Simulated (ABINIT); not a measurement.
# CsI (Pm-3m): G0W0 in ABINIT against the bands in the self-energy, part 2 of 2

How does the gap of CsI (Pm-3m) converge in the bands in the self-energy?

ABINIT 10.8.3; PBE and many-body steps on it, plane waves. Known limits of the many-body steps: not at the basis limit; no spin-orbit coupling.

So far. Step 2 (Screening, 4×4×4 mesh, 445 bands, screening to 217.7 eV): Local fields lower ε∞ by 18 %.

## (6) 118 bands

Level of this step: G0W0 on PBE, plane waves, norm-conserving pseudopotentials (ABINIT).

The self-energy is evaluated for the states that the input lists, and the levels follow from it, in one-shot runs by the linearised quasiparticle equation.

run.abi reads:

```
acell 3*1.0 Angstrom
rprim 
  4.566700000000 0.000000000000 0.000000000000
  0.000000000000 4.566700000000 0.000000000000
  0.000000000000 0.000000000000 4.566700000000
ntypat 2
znucl 55 53
natom 2
typat 1 2
xred 
  0.000000000000 0.000000000000 0.000000000000
  0.500000000000 0.500000000000 0.500000000000
pp_dirpath "pseudos"
pseudos "Cs.upf, I.upf"
ecut 31
ngkpt 4 4 4
nshiftk 1
shiftk 0 0 0
kptopt 1
chksymbreak 0
istwfk *1
occopt 1
irdwfk 1
optdriver 4
nband 118
gwcalctyp 0
ecutsigx 31
symsigma 1
nkptgw 2
kptgw 
  0.5000000000 0.5000000000 0.0000000000
  0.0000000000 0.0000000000 0.0000000000
bdgw 
  6 10
  6 11
ecuteps 8
irdscr 1
ppmodel 1
indata_prefix "in"
outdata_prefix "out"
tmpdata_prefix "tmp"
```

Command:

```
$ OMP_NUM_THREADS=1 mpirun -n 4 abinit run.abi > log
```

The log of the run:

```text
.Version 10.8.3 of ABINIT. v10.8.2 released Aug 2026.

 Symmetries : space group Pm -3 m (#221); Bravais cP (primitive cubic)
[... echo of the input left out ...]
== DATASET  1 ==================================================================
-   mpi_nproc: 4, omp_nthreads: 1 (-1 if OMP is not activated)

--- !DatasetInfo
iteration_state: {dtset: 1, }
dimensions: {natom: 2, nkpt: 10, mband: 118, nsppol: 1, nspinor: 1, nspden: 1, mpw: 5400, }
cutoff_energies: {ecut:  31.0, pawecutdg:  -1.0, }
[...]
Band     E0 <VxcDFT>   SigX SigC(E0)      Z dSigC/dE  Sig(E)    E-E0       E
[...]
10   5.570  -6.929  -3.251  -3.038   0.840  -0.190  -6.391   0.538   6.108
       11   5.570  -6.929  -3.251  -3.038   0.840  -0.190  -6.391   0.538   6.108

== END DATASET(S) ==============================================================
================================================================================

 -outvars: echo values of variables after computation  --------
           etotal      0.0000000000E+00
            nband         118
             nkpt          10
          spgroup         221
 [... the other variables as echoed above ...]

 Calculation completed.
```

Run time: 94 s. Hardware: 4 MPI ranks of Intel Xeon Platinum 8488C (Sapphire Rapids), shared host; peak memory 2.8 GiB.

This step gave:

- G0W0 gap on the points computed: 5.636 eV
- starting gap on the mesh: 3.883 eV
- k of the valence top: 0.5, 0.5, 0
- k of the conduction bottom: 0, 0, 0
- least direct G0W0 gap on the computed points: 5.735 eV

The gap on the mesh goes from 3.88 eV to 5.64 eV, a correction of +1.75 eV.

## (7) 264 bands

run.abi, as its differences from that of step 6:

```diff
@@ -24,3 +24,3 @@
 optdriver 4
-nband 118
+nband 264
 gwcalctyp 0
```

The log of the run:

```text
.Version 10.8.3 of ABINIT. v10.8.2 released Aug 2026.

 Symmetries : space group Pm -3 m (#221); Bravais cP (primitive cubic)
[... echo of the input left out ...]
== DATASET  1 ==================================================================
-   mpi_nproc: 4, omp_nthreads: 1 (-1 if OMP is not activated)

--- !DatasetInfo
iteration_state: {dtset: 1, }
dimensions: {natom: 2, nkpt: 10, mband: 264, nsppol: 1, nspinor: 1, nspden: 1, mpw: 5400, }
cutoff_energies: {ecut:  31.0, pawecutdg:  -1.0, }
[...]
Band     E0 <VxcDFT>   SigX SigC(E0)      Z dSigC/dE  Sig(E)    E-E0       E
[...]
10   5.570  -6.929  -3.251  -3.125   0.840  -0.191  -6.464   0.465   6.035
       11   5.570  -6.929  -3.251  -3.125   0.840  -0.191  -6.464   0.465   6.035

== END DATASET(S) ==============================================================
================================================================================

 -outvars: echo values of variables after computation  --------
           etotal      0.0000000000E+00
            nband         264
             nkpt          10
          spgroup         221
 [... the other variables as echoed above ...]

 Calculation completed.
```

Wall time 3.4 min (4 MPI ranks); peak memory 4 GiB.

Numbers from this step:

* G0W0 gap on the points computed: 5.696 eV
* starting gap on the mesh: 3.883 eV
* k of the valence top: 0.5, 0.5, 0
* k of the conduction bottom: 0, 0, 0
* least direct G0W0 gap on the computed points: 5.795 eV

Against the run before, the gap moves by +0.060 eV.

## (8) 445 bands

run.abi, as its differences from that of step 7:

```diff
@@ -24,3 +24,3 @@
 optdriver 4
-nband 264
+nband 445
 gwcalctyp 0
```

The log of the run:

```text
.Version 10.8.3 of ABINIT. v10.8.2 released Aug 2026.

 Symmetries : space group Pm -3 m (#221); Bravais cP (primitive cubic)
[... echo of the input left out ...]
== DATASET  1 ==================================================================
-   mpi_nproc: 4, omp_nthreads: 1 (-1 if OMP is not activated)

--- !DatasetInfo
iteration_state: {dtset: 1, }
dimensions: {natom: 2, nkpt: 10, mband: 445, nsppol: 1, nspinor: 1, nspden: 1, mpw: 5400, }
cutoff_energies: {ecut:  31.0, pawecutdg:  -1.0, }
[...]
Band     E0 <VxcDFT>   SigX SigC(E0)      Z dSigC/dE  Sig(E)    E-E0       E
[...]
10   5.570  -6.929  -3.251  -3.147   0.839  -0.191  -6.483   0.446   6.016
       11   5.570  -6.929  -3.251  -3.147   0.839  -0.191  -6.483   0.446   6.016

== END DATASET(S) ==============================================================
================================================================================

 -outvars: echo values of variables after computation  --------
           etotal      0.0000000000E+00
            nband         445
             nkpt          10
          spgroup         221
 [... the other variables as echoed above ...]

 Calculation completed.
```

Elapsed: 5.7 min, on 4 MPI ranks; peak memory 5.3 GiB.

This step gave:

```yaml
g0w0_gap_on_the_points_computed: 5.711 eV
starting_gap_on_the_mesh: 3.883 eV
k_of_the_valence_top: 0.5, 0.5, 0
k_of_the_conduction_bottom: 0, 0, 0
least_direct_g0w0_gap_on_the_computed_points: 5.810 eV
```

Against the run before, the gap moves by +0.015 eV.

## (9) The runs together

Times are wall times on 4 MPI ranks of Intel Xeon Platinum 8488C (Sapphire Rapids), shared host, good to a factor of about two. A run's time includes the screening step that it read.

| run | mesh | bands | screening cutoff (eV) | DFT gap (eV) | gap on the mesh (eV) | direct (eV) | ε∞ used | time |
| --- | --- | --- | --- | --- | --- | --- | --- | --- |
| 16 bands | 4×4×4 | 16 | 217.7 | 3.883 | 5.282 | 5.382 | 3.12 | 5.7 min |
| 21 bands | 4×4×4 | 21 | 217.7 | 3.883 | 5.280 | 5.386 | 3.12 | 5.8 min |
| 47 bands | 4×4×4 | 47 | 217.7 | 3.883 | 5.471 | 5.576 | 3.12 | 6.1 min |
| 118 bands | 4×4×4 | 118 | 217.7 | 3.883 | 5.636 | 5.735 | 3.12 | 7 min |
| 264 bands | 4×4×4 | 264 | 217.7 | 3.883 | 5.696 | 5.795 | 3.12 | 8.9 min |
| 445 bands | 4×4×4 | 445 | 217.7 | 3.883 | 5.711 | 5.810 | 3.12 | 11 min |

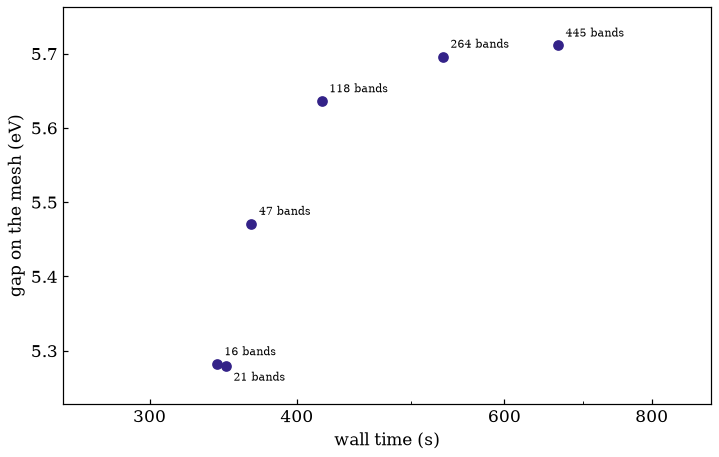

Result against wall time.

## (10) Outcome

```json
{"16 bands": "5.282 eV", "21 bands": "5.280 eV", "47 bands": "5.471 eV", "118 bands": "5.636 eV", "264 bands": "5.696 eV", "445 bands": "5.711 eV", "known limits": "not at the basis limit; no spin-orbit coupling"}
```

In words: The setting moved: bands in the self-energy. From 16 bands to 445 bands the gap moves by +0.43 eV. The last step still moves it by +0.015 eV. Bands and screening cutoff are coupled, so a series along one setting does not show full convergence. Bands and cutoff are finite, so the gap is not at the basis limit. The miss can reach some tenths of an eV and take either sign; the mesh is an error of its own. In the G0W0 runs levels were corrected at 2 k points alone, so a gap called «on the mesh» is the least over those, and an edge elsewhere would be missed. The many-body steps are scalar-relativistic: spin-orbit coupling is not in them.

[Paths, hosts, dates, memory and timing lines, banners, echoed tables and standing remarks are left out of the program output.]

[Logs are printed without paths, hosts, clocks, repeated set-up lines and the standing remarks that a program may print on its own settings, such as how far it seeks lower states.]

[Runs of the session that timed out or met a known fault of the program may be left out.]

[Hosts, paths, dates, database ids (printed as entryN), source tags and the programs' standing remarks are cut or masked in the printed files.]

[G0W0 gaps are taken among the corrected bands and points alone; a level outside them can change the order at an edge.]

[Where the unnamed code stands beside ABINIT at settings called matched, ABINIT's density can come from a denser mesh and the files from another edition; pairs whose starting gaps differed by over 0.03 eV were left out, so agreement reads better than it is.]
